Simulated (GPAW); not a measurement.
# V K ELNES/XANES of VS2 (P-3m1) from DFT, part 2 of 2

What does one-electron theory with a core hole give for the V K edge of VS2 (P-3m1)?

GPAW 26.7.0; X-ray absorption from dipole matrix elements to empty bands, plane-wave PAW LDA.

So far. Step 2 (Ground state of the crystal): The mesh shows no gap, so the system is treated as a metal and the core electron is put at the Fermi level (neutral cell).

### 4. Spectrum with XCH, V atom 1

The holes are 6.5 Å apart. In GPAW the data set carries the hole's charge, so charge=0 means a charged cell and charge=-1 a neutral one. The excited electron is kept in the cell, where it fills the lowest empty states and screens the hole. After the field has converged, empty bands are computed with the density fixed and the dipole matrix elements are summed.

The absorber has 6 S at 2.36 Å (octahedral, site symmetry -3m).

xas.py

```python
import numpy as np
from ase import Atoms
from ase.parallel import parprint, paropen
from gpaw import GPAW, PW, FermiDirac, Mixer, MixerDif, setup_paths
from gpaw.test import gen
setup_paths.insert(0, '.')
gen('V', name='fch1s', xcname='LDA', corehole=(1, 0, 1), write_xml=True)
from gpaw.mpi import world
world.barrier()

atoms = Atoms('V4S8',
    cell=[[3.26966523, 5.6632263, 0],
     [6.53933045, 0, 0],
     [-3.26966523, 0, -5.93307177]],
    scaled_positions=[[0, 0, 0],
     [0.5, 0, 0],
     [0.5, 0.5, 0],
     [0, 0.5, 0],
     [0.33333333, 0.713645, 0.76062333],
     [0.83333333, 0.713645, 0.76062333],
     [0.83333333, 0.213645, 0.76062333],
     [0.33333333, 0.213645, 0.76062333],
     [0.16666667, 0.786355, 0.23937667],
     [0.66666667, 0.786355, 0.23937667],
     [0.66666667, 0.286355, 0.23937667],
     [0.16666667, 0.286355, 0.23937667]],
    magmoms=[2.0, 2.0, -2.0, -2.0, 0.0, 0.0, 0.0, 0.0, 0.0, 0.0, 0.0, 0.0],
    pbc=True)
atoms.calc = calc = GPAW(legacy_gpaw=True, mode=PW(430, force_complex_dtype=True), xc='LDA', setups={0: 'fch1s'},
    kpts={'size': (3, 3, 3), 'gamma': True}, occupations=FermiDirac(0.1),
    charge=-1, mixer=MixerDif(0.05, 8, 50), maxiter=150,
    convergence={'density': 0.0001, 'eigenstates': 1e-6}, txt='scf.txt')
energy = atoms.get_potential_energy() + calc.get_reference_energy()
ef = calc.get_fermi_level()
out = dict(energy=energy, fermi=ef, forces=atoms.get_forces().tolist(), magmoms=atoms.get_magnetic_moments().tolist())
parprint(f'all-electron energy {energy:.4f} eV, Fermi level {ef:.4f} eV')
ev = np.array([[calc.get_eigenvalues(k, s) for k in range(len(calc.get_ibz_k_points()))] for s in range(calc.get_number_of_spins())])
out['homo'], out['lumo'], out['counts'] = ev[ev < ef].max(), ev[ev > ef].min(), sorted(set((ev < ef).sum((0, 2)).tolist()))
out['filled'] = (ev[:, 0] < ef).sum(1).tolist()

from ase.units import Ha
from gpaw.xas import dipole_matrix_elements
nb = int(calc.get_number_of_electrons() / 2) + 153
top, nb = nb, nb + 8 + nb // 12
nscf = calc.fixed_density(kpts={'size': (4, 4, 4), 'gamma': True}, nbands=nb,
    convergence={'bands': top, 'eigenstates': 5e-3}, maxiter=60, txt='nscf.txt')
cell = atoms.cell.array
ops = [cell.T @ U.T @ np.linalg.inv(cell.T) for U in nscf.wfs.kd.symmetry.op_scc]
E = np.arange(-6, 34, 0.1)
fwhm = np.interp(E, [4, 25], [1.01, 3.5])
Y, X, zero, highest = 0, 0, 1e9, 1e9
for spin in range(nscf.get_number_of_spins()):
    wfs = nscf.wfs
    mine = wfs.bd.get_slice()  # this rank's bands
    A = dipole_matrix_elements(wfs.setups[0])
    eps = np.zeros((wfs.kd.nibzkpts, nb))
    d = np.zeros((3, A.shape[1], wfs.kd.nibzkpts, nb), complex)
    for kpt in wfs.kpt_u:
        if kpt.s == spin and 0 in kpt.P_ani:
            eps[kpt.k, mine] = kpt.eps_n * Ha
            d[:, :, kpt.k, mine] = (kpt.weight * wfs.nspins / 2) ** 0.5 * np.inner(A, kpt.P_ani[0])
    world.sum(eps)
    world.sum(d)
    T = np.einsum('amkn,bmkn->abkn', d, d.conj()).real
    T = sum(np.einsum('ai,ijkn,bj->abkn', R, T, R) for R in ops) / len(ops)
    empty = eps > ef
    zero, highest = min(zero, eps[empty].min()), min(highest, eps[:, top - 1].min())
    lines = [(eps, T, empty)] if spin == 0 else lines + [(eps, T, empty)]
for eps, T, empty in lines:
    f = np.einsum('aakn->akn', T).reshape(3, -1)
    x = eps.ravel() - zero
    w = np.interp(x, E, fwhm) / 2.35482
    g = np.exp(-0.5 * ((E[:, None] - x) / w) ** 2) / (w * (2 * np.pi) ** 0.5)
    Y = Y + (f * empty.ravel()) @ g.T
    X = X + (f * ~empty.ravel()) @ g.T
out.update(E=E.round(2).tolist(), xas=Y.tolist(), xes=X.tolist(), zero=zero, valid=highest - zero, nk=len(eps), nb=nb)
for i in range(0, len(E), 10):
    parprint(f'{E[i]:7.2f}', *(f'{v:10.3e}' for v in Y[:, i]))
import json
with paropen('out.json', 'w') as f:
    json.dump(out, f)
```

On the command line:

```
$ OMP_NUM_THREADS=1 mpirun -n 4 gpaw python xas.py
```

Numbers of over 12 decimals in the logs are rounded to 6 here.

What it wrote:

```text
Input parameters:
  charge: -1
  convergence: {density: 0.0001,
                eigenstates: 1e-06}
  kpts: {gamma: True,
         size: (3, 3, 3)}
  maxiter: 150
  mixer: {backend: pulay,
          beta: 0.05,
          method: difference,
          nmaxold: 8,
          weight: 50}
  mode: {ecut: 430.0,
         force_complex_dtype: True,
         name: pw}
  occupations: {fixmagmom: False,
                name: fermi-dirac,
                width: 0.1}
  setups: {0: fch1s}

Initialize ...

[... PAW data sets ...]

Reference energy: -184183.735809  # eV

Spin-polarized calculation.
Initial magnetic moment: 0.000000

[... convergence settings ...]
Symmetries present (total): 2
  [... symmetry matrices ...]

27 k-points: 3 x 3 x 3 Monkhorst-Pack grid
14 k-points in the irreducible part of the Brillouin zone
       k-points in crystal coordinates                weights
   0:     0.00000000    0.00000000    0.00000000          1/27
   1:     0.00000000    0.00000000    0.33333333          2/27
   2:     0.00000000    0.33333333   -0.33333333          2/27
   3:     0.00000000    0.33333333    0.00000000          2/27
   4:     0.00000000    0.33333333    0.33333333          2/27
   5:     0.33333333   -0.33333333   -0.33333333          2/27
   6:     0.33333333   -0.33333333    0.00000000          2/27
   7:     0.33333333   -0.33333333    0.33333333          2/27
   8:     0.33333333    0.00000000   -0.33333333          2/27
   9:     0.33333333    0.00000000    0.00000000          2/27
          ...
  13:     0.33333333    0.33333333    0.33333333          2/27

Wave functions: Plane wave expansion
  Cutoff energy: 430.000 eV
  Number of coefficients (min, max): 4435, 4478
  Pulay-stress correction: 0.000000 eV/Ang^3 (de/decut=0.000000)
  Using FFTW library
  Wavefunction extrapolation:
    Improved wavefunction reuse through dual PAW basis

Occupation numbers: Fermi-Dirac:
  width: 0.1000  # eV

Eigensolver
   Davidson(niter=2)

Densities:
  Coarse grid: 32*32*35 grid
  Fine grid: 64*64*70 grid
  Total Charge: 0.000000

Density mixing:
  Method: difference
  Backend: pulay
  Linear mixing parameter: 0.05
  old densities: 8
  Width of damping distribution: 1.1
  Damping of long wavelength oscillations: 50

[... Hamiltonian set-up ...]
Number of atoms: 12
Number of atomic orbitals: 84
Number of bands in calculation: 65
Number of valence electrons: 101
Bands to converge: occupied

... initialized

Initializing position-dependent things.

Density initialized from atomic densities
Creating initial wave functions:
  65 bands from LCAO basis set

             V       V
       V       V S       S
            S       S

              S       S
        S       S

Atomic positions and initial magnetic moments

Positions:
   0 V      0.000000    0.000000    0.000000    ( 0.0000,  0.0000,  2.0000)
   1 V      1.634833    2.831613    0.000000    ( 0.0000,  0.0000,  2.0000)
   2 V      4.904498    2.831613    0.000000    ( 0.0000,  0.0000, -2.0000)
   3 V      3.269665    0.000000    0.000000    ( 0.0000,  0.0000, -2.0000)
   4 S      3.269665    1.887742   -4.512833    ( 0.0000,  0.0000,  0.0000)
   5 S      4.904498    4.719355   -4.512833    ( 0.0000,  0.0000,  0.0000)
   6 S      1.634833    4.719355   -4.512833    ( 0.0000,  0.0000,  0.0000)
   7 S     -0.000000    1.887742   -4.512833    ( 0.0000,  0.0000,  0.0000)
   8 S      4.904498    0.943871   -1.420239    ( 0.0000,  0.0000,  0.0000)
   9 S      6.539330    3.775484   -1.420239    ( 0.0000,  0.0000,  0.0000)
  10 S      3.269665    3.775484   -1.420239    ( 0.0000,  0.0000,  0.0000)
  11 S      1.634833    0.943871   -1.420239    ( 0.0000,  0.0000,  0.0000)

Unit cell:
           periodic     x           y           z      points  spacing
  1. axis:    yes    3.269665    5.663226    0.000000    32     0.1770
[...]
iter:  33  -122.676654c  -5.92  -4.26c   +0.0434
iter:  34  -122.676673c  -6.13c -4.43c   +0.0490

Converged after 34 iterations.

Dipole moment: (-0.000000, 0.000000, -0.000000) |e|*Ang

Total magnetic moment: (0.000000, 0.000000, 0.048970)
Local magnetic moments:
   0 V  ( 0.000000,  0.000000,  0.051607)
   1 V  ( 0.000000,  0.000000,  0.011751)
   2 V  ( 0.000000,  0.000000, -0.013066)
   3 V  ( 0.000000,  0.000000, -0.011559)
   4 S  ( 0.000000,  0.000000,  0.000616)
   5 S  ( 0.000000,  0.000000,  0.000524)
   6 S  ( 0.000000,  0.000000,  0.001292)
   7 S  ( 0.000000,  0.000000,  0.000400)
   8 S  ( 0.000000,  0.000000,  0.001292)
   9 S  ( 0.000000,  0.000000,  0.000400)
  10 S  ( 0.000000,  0.000000,  0.000616)
  11 S  ( 0.000000,  0.000000,  0.000524)

Energy contributions relative to reference atoms: (reference = -184183.735809)

Kinetic:        +26.311617
Potential:      -39.604491
External:        +0.000000
XC:            -109.791588
Entropy (-ST):   -0.350296
Local:           +0.582938
SIC:             +0.000000
--------------------------
Free energy:   -122.851821
Extrapolated:  -122.676673

Spin contamination: 1.030313 electrons
Showing only first 2 kpts
                      Up                     Down
 Kpt  Band  Eigenvalues  Occupancy  Eigenvalues  Occupancy
  0    48      5.10794    0.99683      5.11994    0.99642
  0    49      5.35492    0.96374      5.36000    0.96192
  0    50      5.36888    0.95853      5.37370    0.95657
  0    51      5.66436    0.54627      5.67198    0.52734

  1    48      5.07634    0.99768      5.08672    0.99743
  1    49      5.35820    0.96257      5.36347    0.96063
  1    50      5.36613    0.95961      5.36875    0.95858
  1    51      5.84198    0.16931      5.84153    0.16995

Fermi level: 5.68292

No gap
No difference between direct/indirect transitions

Forces in eV/Ang:
  0 V     0.00000    0.00000    0.00000
  1 V     0.00000    0.00000    0.00000
  2 V     0.00000    0.00000    0.00000
  3 V     0.00000    0.00000    0.00000
  4 S    -0.00003   -0.19288   -0.36829
  5 S     0.16914    0.10005   -0.37458
  6 S    -0.16882    0.09994   -0.37500
  7 S     0.00039   -0.00068   -0.20142
  8 S     0.16882   -0.09994    0.37500
  9 S    -0.00039    0.00068    0.20142
 10 S     0.00003    0.19288    0.36829
 11 S    -0.16914   -0.10005    0.37458
Scalar-relativistic atomic LDA calculation for V (Vanadium, Z=23)
Core hole in 1s state (1s occupation: 1.0)
600 radial gridpoints.
|------------------------------------------------|
|------------------------------------------------|
[... the atom generator's iteration count ...]

Energy contributions:
-------------------------
Kinetic:     +750.608739
XC:           -36.844539
Potential:  -1459.196966
-------------------------
Total:       -745.432766

state      eigenvalue         ekin         rmax
-----------------------------------------------
1s^1.0 :  -206.473911   263.557363        0.043
2s^2.0 :   -24.503819    48.632019        0.249
2p^6.0 :   -21.271079    48.400814        0.199
3s^2.0 :    -3.276604    10.610277        0.785
3p^6.0 :    -2.317330     9.448682        0.792
3d^3.0 :    -0.719610     6.168524        0.788
4s^2.0 :    -0.480533     1.482120        2.397
4p^0.0 :    -0.308007     1.047701        2.838
-----------------------------------------------
(units: Bohr and Hartree)

Generating PAW setup
Kinetic energy of the core from tauc = 654.938161
Cutoffs:
rc(s)=2.370
rc(p)=2.420
rc(d)=2.210
rc(vbar)=2.310
rc(comp)=2.240
rc(nct)=2.420

Kinetic energy of the core states: 651.226283
Charge: 1.0
Core electrons: 9.0
Valence electrons: 13.0
Pseudo-core charge: 0.000000
Shape function alpha=1.993
Pseudo-electron charge 3.988758
state    eigenvalue         norm
--------------------------------
3s(2) :    -3.276604     0.174624
4s(2) :    -0.480533     1.042241
3p(6) :    -2.317330     0.114792
4p(0) :    -0.308007     0.997174
3d(3) :    -0.719610     0.288758
*d    :     0.280390
--------------------------------

Diagonalizing with gridspacing h=0.050

state   all-electron     PAW
-------------------------------
3s:      -3.276604    -3.276952
3p:      -2.317330    -2.318136
3d:      -0.719610    -0.720213
*f:                   -0.024991
-------------------------------
all-electron energy -184306.4125 eV, Fermi level 5.6829 eV
  -6.00  4.205e-51  2.083e-51  4.154e-53
  -5.00  4.534e-38  2.332e-38  4.689e-40
  -4.00  2.160e-27  1.159e-27  2.390e-29
  -3.00  4.607e-19  2.607e-19  5.612e-21
  -2.00  4.552e-13  2.794e-13  6.433e-15
  -1.00  2.356e-09  1.680e-09  4.691e-11
  -0.00  1.292e-07  1.182e-07  6.126e-09
[...]
31.00  9.684e-07  9.681e-07  1.017e-06
  32.00  9.705e-07  9.684e-07  9.624e-07
  33.00  9.720e-07  9.706e-07  8.598e-07
```

It took 5.2 min on 4 MPI ranks of Intel Xeon Platinum 8488C (Sapphire Rapids), shared host; peak memory 0.91 GiB; 21 min of CPU time.

The V K spectrum, V atom 1, excited-electron core hole (neutral cell) (energy from the lowest empty level; intensity scaled to a mean of 1 over the first 20 eV; polarised curves are means over the symmetry-equivalent atoms):

```csv
E (eV),isotropic,ε ⊥ c,ε ∥ c
-2.0,0.00,0.00,0.00
-0.5,0.03,0.04,0.00
1.0,0.37,0.53,0.04
2.5,0.11,0.11,0.11
4.0,0.01,0.02,0.00
5.5,0.21,0.27,0.08
7.0,1.25,1.28,1.19
8.5,1.95,1.89,2.08
10.0,2.27,2.57,1.69
11.5,1.44,1.54,1.26
13.0,0.98,0.78,1.38
14.5,1.10,0.96,1.40
16.0,0.98,0.95,1.06
17.5,1.10,1.11,1.08
19.0,1.34,1.32,1.39
20.5,1.68,1.73,1.57
22.0,1.84,1.94,1.65
23.5,1.66,1.67,1.63
25.0,1.44,1.40,1.52
26.5,1.36,1.32,1.44
28.0,1.43,1.42,1.45
29.5,1.48,1.47,1.50
31.0,1.50,1.48,1.55
```

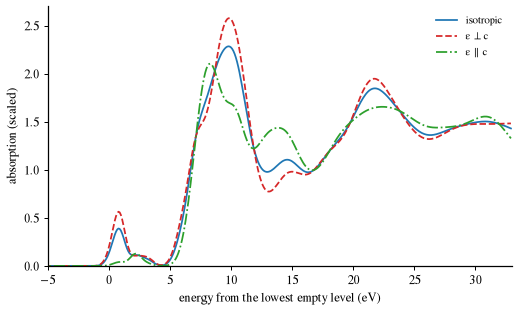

The V K edge, V atom 1, excited-electron core hole (neutral cell): main maxima at 9.8, 14.6 and 21.8 eV.

Main maxima below 30 eV (height): 0.8 eV (0.39), 9.8 eV (2.28), 14.6 eV (1.11) and 21.8 eV (1.85). A K edge sees empty p states. The first eV above the zero hold little dipole weight, as the lowest empty bands are of d character; the main edge, of 4p character, rises through 0.6 near 6 eV above the zero.

The total-energy difference is 5446.82 eV. The tabulated edge of the element is 5465 eV. The functional leaves an error in such absolute values: in the free atom LDA prices this hole 14.0 eV below PBE (computed apart), and PBE is itself good to a few eV.

### 5. Summary of results

```yaml
absorber_and_edge: V K, atom 1 of the ground-state input (counted from 1)
surroundings: 6 S at 2.36 Å (octahedral, site symmetry -3m)
highest_intensity_below_24_ev: 9.8 eV above the zero, height 2.28
photon_energy_of_the_zero_spin_polarised_hole_raw: 5446.8 eV (LDA puts this hole about 14 eV below PBE, itself good to a few eV)
```

The V K edge of atom 1, with 6 S at 2.36 Å (octahedral, site symmetry -3m), has its highest intensity of the first 24 eV at 9.8 eV above the zero, near 5457 eV in photon energy (LDA puts this hole about 14 eV below PBE, itself good to a few eV), 2.3 times the mean level of the first 20 eV (Gaussian full width 1.01 eV up to 4 eV, rising linearly to 3.5 eV at 25 eV). At the V K edge of atom 1 polarisation matters most near 9.9 eV, where the curves differ by 0.9 on this scale. The strongest dipole feature below the main edge lies at 0.8 eV (height 0.39); the site has an inversion centre, so it comes from p states mixed with the neighbours' empty states, not from local p–d mixing. The hole lies in one spin channel, while the script sums the empty states of both and takes the lower zero; where the two channels are split, this blurs and shifts the curve. The unit cell's mesh shows no gap over 0.35 eV. That is right for a metallic compound; for a small-gap or correlated insulator it would be the fault of the functional or of the assumed magnetic order, and the hole would be screened too well. Quadrupole 1s→3d transitions, which feed the pre-edge, are not in the dipole spectrum. The starting moments shrank to 0.00 μB or less, so this is hardly a magnetic state. The mesh is coarse (0.31 Å⁻¹ between points), so small maxima may be mesh ripples. Lifetime broadening is put in by hand, and intensities beyond about 20 eV depend on it and on the partial waves. The structure is a computed Materials Project entry and may be a hypothetical form.

[Banner, clock and machine lines of the logs are left out without a mark of their own.]

[Logs are printed without paths, hosts, clocks, repeated set-up lines and the standing remarks that a program may print on its own settings, such as how far it seeks lower states.]

[Hosts, paths, dates, database ids (printed as entryN), source tags and the programs' standing remarks are cut or masked in the printed files.]

[Lists of maxima count a maximum above −3 eV only where it reaches 4 % of the highest in the window and stands out from its surroundings by 2 % of it (1.5 % where it reaches 55 %); shoulders and weaker maxima are passed over, and of the rest the first, up to two pre-edge ones and the few strongest are named.]
